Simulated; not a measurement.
**Fe₃Co: single-point calculation**

System: Fe₃Co (P4/mmm, 4 atoms in the cell).
Method: DFT LDA, scalar-relativistic, plane waves, PAW, spin-polarised.

The structure derives from a Materials Project entry. Figures and captions count atoms from 1; the log counts them from 0 in places.

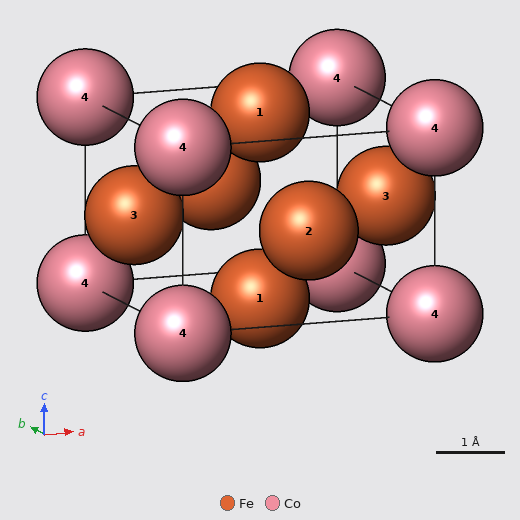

The structure as given in the input (spheres-only view of the cell of the calculation, seen at an oblique angle; atoms are numbered from 1 in the order of the input). An atom can appear more than once, as a periodic image.

### Input file
```yaml
crystal:
  lattice:
    - [4.023579445, 0.0, 0.0]
    - [0.0, 4.023579445, 0.0]
    - [0.0, 0.0, 2.82770517]
  atoms:
    - { symbol: Fe, position: [0.5, 0.5, 0.0], spin: 4.0 }
    - { symbol: Fe, position: [0.5, 0.0, 0.5], spin: 4.0 }
    - { symbol: Fe, position: [0.0, 0.5, 0.5], spin: 4.0 }
    - { symbol: Co, position: [0.0, 0.0, 0.0], spin: 3.0 }
basis:
  ecutwfc: 420
kpoints:
  mp_grid: { grid: [4, 4, 6] }
hamiltonian:
  xc: lda
scf:
  occupations: { method: gaussian, width: 0.1 }
  lower_state_search: "off"
output:
  forces: true
  stress: true
  eigenvalues: true
  populations: true
magnetization:
  spin_polarized: true
```

Run as:
```bash
dft run input.yaml --threads 2 --pin off --max-ram 6144MiB --backend cpu --events-out ev --progress --plain --runs-dir out
```

### Log
```
Engine: dft, x86_64-unknown-linux-gnu
Pseudopotentials: kind: paw
Pseudopotential: Fe, paw, valence charge 16, recommended cutoff 420 eV (normal), Fe.paw
Pseudopotential: Co, paw, valence charge 17, recommended cutoff 420 eV (normal), Co.paw
Functional definition: SPW92
  exchange = slater_x
  correlation = pw_c
Crystal: 4 atoms, lattice volume = 45.778 Å³
Basis set: ecut = 420 eV, 913 PW (Γ)
Bands: 48, of which v1, the nominal top of the filled ones, is band 33 counted from 1 (32 counted from 0)
Symmetry: 16 space group operations
Space group: P4/mmm (ITA 123), of the structure as read, at distance tolerance 3.6e-5 Å
Magnetic group: BNS 123.339 (UNI 999), of the structure as read, at distance tolerance 3.6e-5 Å
k-points: 24 of 96
Non-local potential: Fe, projectors of the file, l = 0: 3, l = 1: 2, l = 2: 3, l = 3: 1
Non-local potential: Co, projectors of the file, l = 0: 3, l = 1: 2, l = 2: 3, l = 3: 1
PAW form: soft (Blöchl's): semilocal exchange-correlation on the pseudo side does not see the compensation charge
PAW frozen core: Fe, regenerated for the run's functional, and the local potential with it (the file was generated under x = pbe(κ = 0.804, μ = 0.2195149727645171), c = pbe(β = 0.06672455060314922))
PAW frozen core: Co, regenerated for the run's functional, and the local potential with it (the file was generated under x = pbe(κ = 0.804, μ = 0.2195149727645171), c = pbe(β = 0.06672455060314922))
PAW one-centre angular grid: Fe, 590 points (default); XC on 64 Gauss nodes
PAW one-centre angular grid: Co, 590 points (default); XC on 64 Gauss nodes
Initial density: superposition of atomic densities (chi_scale 0.1, normalization cell)
Starting moments: Σ|m| = 15 μB on 4 of 4 sites
Initial wavefunctions: pseudopotential atomic-orbital guess
Functional: x = slater, c = lda
iter 1 solved again at ethr=2.49e-3 eV; its pass at ethr=3.10e-3 eV (dr2=1.62e0 eV) is discarded
SCF iter   1: F=—  HF=-18321.521974 eV  |F-HF|=—  |Δ(HF+E_count)|=         —  Δρ=1.28e-1 (↑1.28e-1 ↓7.51e-2)  dr2=1.63e0  dr2_m=4.01e0  M=10.331 μB ∫|m|=10.492 μB  β_m=0.30  ethr=2.49e-3  ⟨swp⟩=1.1  Hψ=10555  notcnv=0
Mixer restart at iter 1: flushing history
preconditioner: auto → Kerker (q_TF=auto, 2.892 Å⁻¹)  [metal: Δε(μ)=0.076 eV  Ē_g=10.304 eV  σ=0.100 eV  W_gap=0.40  n_scr=18 (ndim 8)  ℏωp=31.5 eV  f_vac=0.000  D(μ)=2.17/eV (n_scr^D=18)]
spin=Collinear: Kerker preconditioning applied to the charge; magnetization (m = ρ↑ − ρ↓) channel mixes plain (no charge-response kernel on spin).
spin-set hold released at iteration 1 (the charge has settled, or the pull on large starting moments outlasts its swing): the magnetisation degrees of freedom join the quasi-Newton model from the next iteration; the mixer history was flushed
SCF iter   2: F=—  HF=-18321.760696 eV  |F-HF|=—  |Δ(HF+E_count)|=   2.39e-1  Δρ=8.54e-2 (↑8.54e-2 ↓6.15e-2)  dr2=4.16e-1  dr2_m=2.17e0  M=10.130 μB ∫|m|=10.313 μB  β_m=0.60  ethr=2.49e-3  ⟨swp⟩=2.2  Hψ=3233  notcnv=0
SCF iter   3: F=—  HF=-18323.825750 eV  |F-HF|=—  |Δ(HF+E_count)|=    2.07e0  Δρ=1.82e-1 (↑8.35e-2 ↓1.82e-1)  dr2=2.66e1  dr2_m=2.20e0  M=9.110 μB ∫|m|=9.321 μB  β_m=0.31  ethr=6.40e-4  ⟨swp⟩=3.0  Hψ=5160  notcnv=0  defer=205  recentre
SCF iter   4: F=—  HF=-18322.259788 eV  |F-HF|=—  |Δ(HF+E_count)|=    1.57e0  Δρ=3.68e-2 (↑3.26e-2 ↓3.68e-2)  dr2=7.92e-1  dr2_m=2.93e-1  M=9.530 μB ∫|m|=9.779 μB  β_m=0.34  ethr=6.40e-4  ⟨swp⟩=3.2  Hψ=4675  notcnv=0  defer=232
SCF iter   5: F=—  HF=-18322.332307 eV  |F-HF|=—  |Δ(HF+E_count)|=   7.25e-2  Δρ=2.69e-2 (↑1.52e-2 ↓2.69e-2)  dr2=4.87e-1  dr2_m=5.68e-2  M=8.953 μB ∫|m|=9.277 μB  β_m=0.29  ethr=6.40e-4  ⟨swp⟩=2.0  Hψ=3203  notcnv=0  defer=249
SCF iter   6: F=—  HF=-18322.316059 eV  |F-HF|=—  |Δ(HF+E_count)|=   1.62e-2  Δρ=8.83e-3 (↑3.76e-3 ↓8.83e-3)  dr2=2.47e-2  dr2_m=1.12e-2  M=8.907 μB ∫|m|=9.245 μB  β_m=0.59  ethr=6.40e-4  ⟨swp⟩=2.0  Hψ=2507  notcnv=0  defer=249
SCF iter   7: F=—  HF=-18322.310457 eV  |F-HF|=—  |Δ(HF+E_count)|=   5.60e-3  Δρ=7.34e-3 (↑2.41e-3 ↓7.34e-3)  dr2=1.95e-2  dr2_m=6.25e-3  M=8.878 μB ∫|m|=9.192 μB  β_m=0.53  ethr=3.81e-5  ⟨swp⟩=2.3  Hψ=3259  notcnv=0  defer=247
SCF iter   8: F=—  HF=-18322.311670 eV  |F-HF|=—  |Δ(HF+E_count)|=   1.21e-3  Δρ=4.49e-3 (↑1.46e-3 ↓4.49e-3)  dr2=7.89e-3  dr2_m=2.18e-3  M=8.893 μB ∫|m|=9.199 μB  β_m=0.76  ethr=3.00e-5  ⟨swp⟩=1.0  Hψ=2135  notcnv=0  defer=247
SCF iter   9: F=—  HF=-18322.312245 eV  |F-HF|=—  |Δ(HF+E_count)|=   5.75e-4  Δρ=1.45e-3 (↑2.01e-4 ↓1.45e-3)  dr2=1.12e-3  dr2_m=2.16e-4  M=8.892 μB ∫|m|=9.189 μB  β_m=0.87  ethr=1.21e-5  ⟨swp⟩=1.1  Hψ=2078  notcnv=0  defer=247
SCF iter  10: F=—  HF=-18322.312228 eV  |F-HF|=—  |Δ(HF+E_count)|=   1.65e-5  Δρ=9.74e-4 (↑2.89e-4 ↓9.74e-4)  dr2=4.79e-4  dr2_m=7.21e-5  M=8.893 μB ∫|m|=9.190 μB  β_m=0.94  ethr=1.72e-6  ⟨swp⟩=1.3  Hψ=2165  notcnv=0  defer=247
SCF iter  11: F=—  HF=-18322.312225 eV  |F-HF|=—  |Δ(HF+E_count)|=   2.79e-6  Δρ=3.60e-4 (↑3.50e-4 ↓3.60e-4)  dr2=1.46e-4  dr2_m=1.30e-5  M=8.892 μB ∫|m|=9.188 μB  β_m=0.73  ethr=7.37e-7  ⟨swp⟩=1.9  Hψ=2484  notcnv=0  defer=247
SCF iter  12: F=—  HF=-18322.312223 eV  |F-HF|=—  |Δ(HF+E_count)|=   2.55e-6  Δρ=2.07e-4 (↑1.26e-4 ↓2.07e-4)  dr2=4.83e-5  dr2_m=1.01e-6  M=8.892 μB ∫|m|=9.189 μB  β_m=0.62  ethr=2.25e-7  ⟨swp⟩=2.1  Hψ=2680  notcnv=0  defer=247
SCF iter  13: F=—  HF=-18322.312225 eV  |F-HF|=—  |Δ(HF+E_count)|=   2.43e-6  Δρ=1.59e-4 (↑4.09e-5 ↓1.59e-4)  dr2=1.51e-5  dr2_m=2.14e-6  M=8.892 μB ∫|m|=9.189 μB  β_m=0.57  ethr=7.43e-8  ⟨swp⟩=1.0  Hψ=2067  notcnv=0  defer=247
SCF iter  14: F=—  HF=-18322.312225 eV  |F-HF|=—  |Δ(HF+E_count)|=   5.35e-7  Δρ=6.01e-5 (↑1.69e-5 ↓6.01e-5)  dr2=1.99e-6  dr2_m=3.71e-7  M=8.892 μB ∫|m|=9.189 μB  β_m=0.79  ethr=2.33e-8  ⟨swp⟩=1.0  Hψ=2055  notcnv=0  defer=247
SCF iter  15: F=—  HF=-18322.312225 eV  |F-HF|=—  |Δ(HF+E_count)|=   2.93e-8  Δρ=2.46e-5 (↑3.46e-6 ↓2.46e-5)  dr2=3.29e-7  dr2_m=5.25e-8  M=8.892 μB ∫|m|=9.189 μB  β_m=0.82  ethr=3.06e-9  ⟨swp⟩=1.0  Hψ=2055  notcnv=0  defer=247
SCF iter  16: F=-18322.312225 eV  HF=-18322.312225 eV  |F-HF|=5.15e-8  |Δ(HF+E_count)|=   9.23e-9  Δρ=8.57e-6 (↑3.61e-6 ↓8.57e-6)  dr2=5.69e-8  dr2_m=4.41e-9  M=8.892 μB ∫|m|=9.189 μB  ethr=1.54e-10  ⟨swp⟩=6.8  Hψ=8995  notcnv=0
SCF 1 converged in 16 iterations: F = -18322.312225 eV  dr2 = 5.69e-8
  greatest PAW one-centre occupation: 1.003 electrons in one spin orbital (limit 2), on the Fe atom at site 2 (counted from 0), in its partial waves of l = 1
```

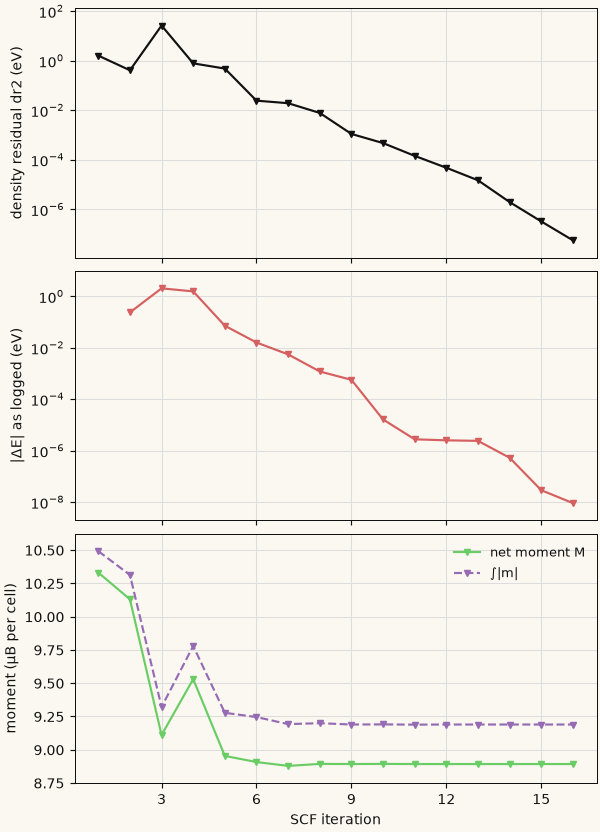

Convergence of the self-consistent field: density residual dr2, size of the energy change and magnetic moment against the SCF iteration. The residual comes down, with one marked jump up, by a factor of about 60, at step 3. The net moment goes from 10.3 to 8.9 μB per cell.

```
SCF converged after 16 iterations
Magnetization: 8.8919 μB (36.9459 up, 28.0541 down)
Absolute magnetization: 9.1891 μB (∫|ρ↑−ρ↓|, with the PAW one-centre terms)
Spin contamination: 0.1078 ħ² per cell (⟨S²⟩ above its minimum at these occupations)
Per-site moments (μB) at R_I (Å): [(2.2038666780185654, 1.014303615357774), (2.5006282822129613, 1.014303615357774), (2.500628282212961, 1.014303615357774), (1.7628717267691085, 1.014303615357774)]
Free energy (F): -18322.312225 eV
Harris-Foulkes:  -18322.312225 eV  (|F-HF|=5.15e-8)
Internal energy: -18322.299457 eV  (E = F + TS)
E sigma→0 (E₀):  -18322.305841 eV
Entropy (-TS):   -0.012768 eV (-3.192 meV/atom)
Fermi energy:    18.024382 eV
--- Per-component energies (eV) ---
  E_band       = -912.621154
  E_kinetic    = 1504.014426
  E_local      = -9155.140051  (includes V_loc(G=0)·N_el)
  E_nonlocal   = 1129.421877
  E_hartree    = 3826.506809
  E_xc         = -507.819671
  E_vxc        = -657.841495  (∫ρ·V_xc dr)
  E_paw        = -5370.358757  (= ΣΔE_a)
  E_vpaw       = -1386.091796  (= ΣTr[D̂ρ^β])
  E_aug_tail   = 0.002287  (compensation charges beyond the density's cutoff)
  E_ewald      = -9750.549235
  E_core_change = 1.622858  (= ΣΔE_core)
  E_smearing   = -0.012768  (= −TS)
  E_closure    = -0.000000  (closes the sum)
  Σ components = -18322.312225   (vs F -18322.312225, Δ=0.00e0)
--- Forces (eV/Å), atoms counted from 1 ---
  atom   1  Fe     0.00000000     0.00000000     0.00000000
  atom   2  Fe    -0.00000000     0.00000000     0.00000000
  atom   3  Fe     0.00000000     0.00000000     0.00000000
  atom   4  Co    -0.00000000    -0.00000000     0.00000000
  max |Σ_I F_I| component: 1.44e-28 eV/Å
--- Stress (GPa, compression-positive) ---
      -16.895113       0.000000       0.000000
        0.000000     -16.895113       0.000000
        0.000000       0.000000     -17.229851
  P = ⅓ Tr σ = -17.0067 GPa (-170.067 kbar)
--- Band table (eV; the first three rows and the last of 48) ---
  k-point 0 ↑: bands = ["-77.3970", "-69.6152", "-69.5991", "-69.1938", "-41.0653", "-41.0426", "-41.0426", "-36.1082", "-36.1082", "-36.0349", "-36.0349", "-36.0126", "-35.9785", "-35.5647", "-35.5647", "-35.5645", "9.1207", "12.7336", "12.8454", "12.9584", "12.9798", "14.3249", "14.3249", "15.3326", "15.3818", "15.3818", "16.4001", "16.4789", "16.6867", "16.8506", "16.8708", "17.0080", "17.6007", "17.6007", "17.7517", "18.0165", "18.0165", "18.1335", "18.1335", "24.6288", "24.7603", "27.2153", "27.2153", "27.4450", "33.0922", "33.2151", "35.7707", "35.7707"]
  k-point 1 ↑: bands = ["-77.3961", "-69.6124", "-69.5978", "-69.1938", "-41.0756", "-41.0407", "-41.0407", "-36.0996", "-36.0996", "-36.0254", "-36.0254", "-36.0239", "-35.9950", "-35.5880", "-35.5803", "-35.5803", "9.6894", "13.0836", "13.1979", "13.2190", "13.2237", "14.2733", "14.2733", "15.3737", "15.3737", "15.4870", "16.2483", "16.2483", "16.3073", "16.4695", "16.7439", "16.8601", "16.9404", "16.9636", "17.3116", "17.3116", "17.5870", "20.2745", "20.2745", "24.4954", "24.7229", "24.8520", "28.2596", "28.2596", "33.2577", "33.2591", "33.2591", "34.1933"]
  k-point 2 ↑: bands = ["-77.3944", "-69.6068", "-69.5950", "-69.1939", "-41.0962", "-41.0370", "-41.0370", "-36.0872", "-36.0872", "-36.0460", "-36.0279", "-35.9974", "-35.9974", "-35.6351", "-35.6156", "-35.6156", "11.2331", "13.5372", "13.8609", "13.9231", "14.0575", "14.2254", "14.2254", "15.0527", "15.0527", "15.4724", "15.4724", "15.6958", "15.9169", "16.4680", "16.4680", "16.6220", "16.8563", "16.8791", "16.8866", "17.1430", "17.2200", "20.4944", "22.9915", "22.9915", "25.1975", "25.3070", "29.5903", "29.5903", "30.1113", "30.4885", "30.8784", "30.8784"]
  k-point 23 ↓: bands = ["-75.3073", "-66.7644", "-66.7644", "-66.6925", "-39.0851", "-39.0256", "-39.0256", "-33.5262", "-33.4395", "-33.4395", "-33.2978", "-33.2504", "-33.2274", "-33.0935", "-33.0935", "-33.0621", "14.0263", "14.1008", "14.1008", "14.1376", "15.8601", "16.0365", "16.0365", "16.2043", "18.2738", "18.4236", "18.4236", "18.5320", "18.5328", "18.5701", "19.0640", "19.0640", "19.3801", "19.5578", "19.5578", "19.5689", "19.9768", "20.2859", "20.2859", "20.5527", "25.9255", "26.2223", "26.2223", "26.4322", "35.8259", "35.8929", "35.8929", "36.0294"]
--- Löwdin populations: 4 sites ---
  site symbol       q [e]    m [muB]
     0     Fe     15.8467     2.2577
     1     Fe     15.7718     2.5499
     2     Fe     15.7718     2.5499
     3     Co     16.7422     1.7382
  spilling = 0.013346 (of n_electrons = 65.000000)
```

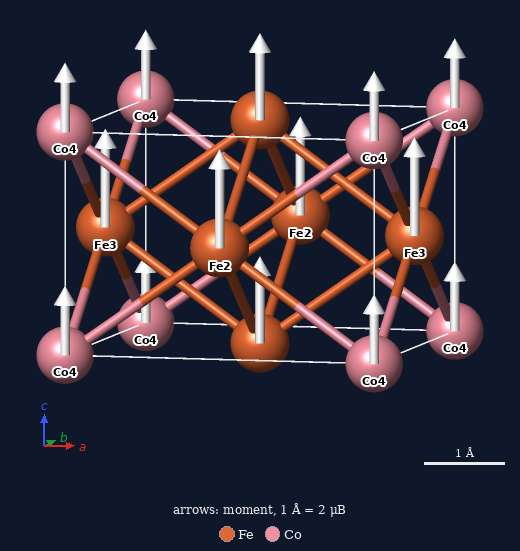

Magnetic moments of the sites as white arrows (ball-and-stick view of the cell of the calculation, seen slightly off an axis; atoms are numbered from 1 in the order of the input); small moments hardly show. The run is collinear, so the axis drawn is arbitrary. Site moments: Fe2, Fe3 (2.50 μB); Fe1 (2.20 μB); Co4 (1.76 μB). They are counted near the atoms and needn't add up to the moment of the cell.

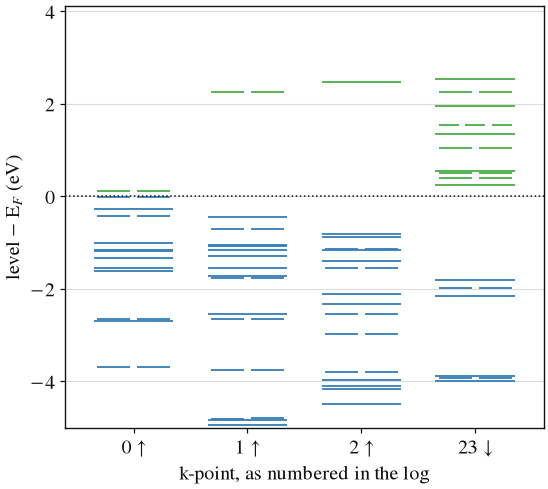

Kohn–Sham levels near the Fermi level (dotted) at the few k-points that the log prints; levels within 0.02 eV of each other stand side by side. The system is metallic on the full mesh.

### Key numbers

- outcome: converged
- space group (tolerance 0.01 Å): P4/mmm (123)
- electrons treated: 65
- free energy: −18322.3122 eV
- Fermi energy: 18.024 eV
- gap on the k-point mesh: none (metallic)
- net moment of the cell: 8.89 μB
- integrated absolute moment: 9.19 μB
- pressure: −17.01 GPa
- largest force (length of the vector): under 0.001 eV/Å
- hardware: 2 threads of Intel Xeon @ 2.50GHz (Skylake/Cascade Lake), 189 GiB of memory available, shared host
- wall time: 12 s (CPU time 21 s)
- peak memory: 0.41 GiB

The cell is under a tension of 17.0 GPa at this level, so it is not at its equilibrium volume.
